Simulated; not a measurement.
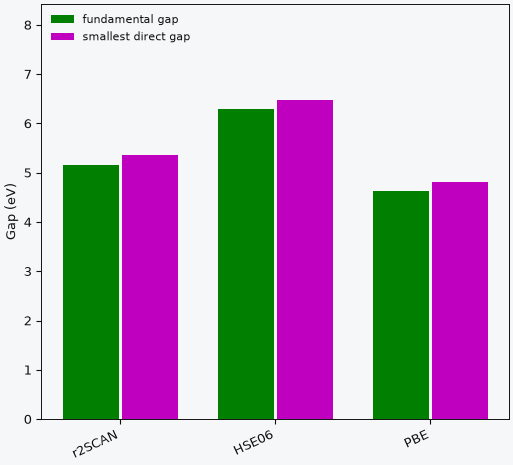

Gaps of HfO₂, space group P4_2/nmc (No. 137), 6 atoms in the cell, hydrostatic strain −2.0%, at several levels of theory on one cell (plane waves and PAW; edges over the mesh and the special points).

**How does the gap depend on the level, and does its kind change?**

In rising order: PBE 4.62 eV, r2SCAN 5.16 eV and HSE06 6.29 eV. It is indirect at every level.

Timing: 3 timed runs behind this took 3.6 to 23 s of wall time each, on 2 threads of AMD EPYC 7R13 (Zen 3), plus one NVIDIA H100 GPU for one of the runs. Shared hosts; development build.
